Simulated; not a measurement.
## CH2OSSe: single-point calculation

System: CH2OSSe, SMILES [SeH2].O=C=S.
Method: RHF-CCSD(T), frozen core/def2-TZVPPD.

The geometry: rigid move from PBE0-D4/def2-TZVP.

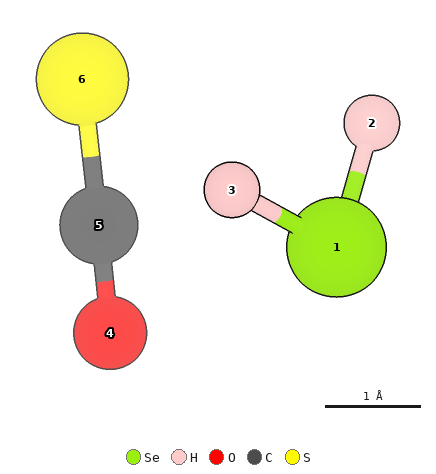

The structure as given in the input (ball-and-stick view, seen at a tilt; atoms are numbered from 1 in the order of the input).

Results in brief:

- outcome: converged
- total energy: −79246.1006 eV
- mean-field energy: −79221.6921 eV
- CCSD correlation: −23.2709 eV
- (T) correction: −1.1377 eV
- T1 diagnostic: 0.014
- SCF solution under orbital rotations: stable
- hardware: 4 threads of Arm Neoverse N1, 15 GiB of memory available, shared host
- wall time: 2.6 min (CPU time 10 min)
- peak memory: 3.3 GiB

Input:
```yaml
crystal:
  periodic: [false, false, false]
  atoms:
    - {symbol: Se, position_ang: [0.180386, -0.540426, -1.952225]}
    - {symbol: H, position_ang: [-1.139949, 0.082880, -1.813373]}
    - {symbol: H, position_ang: [0.840004, 0.761169, -1.802686]}
    - {symbol: O, position_ang: [0.656970, -1.215066, 1.709267]}
    - {symbol: C, position_ang: [0.100714, -0.209152, 1.648819]}
    - {symbol: S, position_ang: [-0.651496, 1.154791, 1.583065]}
basis:
  gaussian: {orbitals: "def2-TZVPPD.json"}
correlation: {method: ccsd_t}
```

Launched with:
```bash
dft run in.yaml --threads 4 --pin off --events-out ev --progress --plain --max-ram 9574MiB
```

What the program printed:
```
Functional definition: HF
  name "HF"
  cite "Fock, Z. Phys. 61, 126 (1930) doi:10.1007/BF01340294"
  parent pbe
  exchange = exact_x
  correlation = 0
1313 factors; integrals over basis functions are off by at most 8.7e-4 eV
mean field evaluation 1: about -79219.1328 eV, gradient 3.2e1 eV
mean field evaluation 2: about -79219.3218 eV, gradient 3.2e1 eV
mean field evaluation 4: about -79221.6388 eV, gradient 3.4e0 eV
mean field evaluation 8: about -79221.6915 eV, gradient 3.3e-1 eV
mean field evaluation 16: about -79219.1333 eV, gradient 3.2e1 eV
mean field -79221.69210196 eV, -2911.3434863553 hartree, gradient 6.8e-6 eV, S^2 0.000000; 0 other end points of the search recorded, 0 dependent functions left out
16 core orbitals not correlated: weight in the atoms' cores, before any rotation towards them, 1.000 or more for the frozen orbitals, at most 0.000 for the correlated occupied ones
reference -79221.69210196 eV, -2911.3434863553 hartree; 17, 17 occupied and 186, 186 virtual orbitals, 1313 factors
second order -22.84123776 eV of doubles, -0.00000000 eV of singles
cycle   1  -22.42760240 eV  change    4.1e-1 eV  update   1.4e-1
cycle   2  -23.11865634 eV  change   -6.9e-1 eV  update   4.8e-2
cycle   3  -23.29414748 eV  change   -1.8e-1 eV  update   2.1e-2
cycle   4  -23.27224309 eV  change    2.2e-2 eV  update   5.1e-3
cycle   5  -23.27088674 eV  change    1.4e-3 eV  update   1.9e-3
cycle   6  -23.27149669 eV  change   -6.1e-4 eV  update   7.3e-4
cycle   7  -23.27087414 eV  change    6.2e-4 eV  update   2.2e-4
cycle   8  -23.27082908 eV  change    4.5e-5 eV  update   8.5e-5
cycle   9  -23.27086829 eV  change   -3.9e-5 eV  update   2.6e-5
```

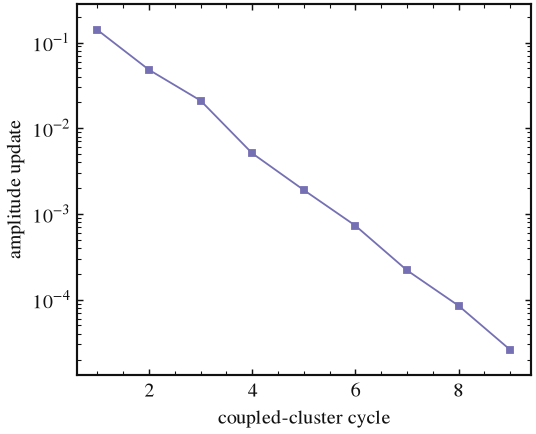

Convergence of the coupled-cluster equations: amplitude update against the coupled-cluster cycle. The residual falls at every step.

```
perturbative correction -1.13765800 eV, -0.0418081605 hartree
Total energy: -79246.10062825 eV, -2912.2404831519 hartree
```
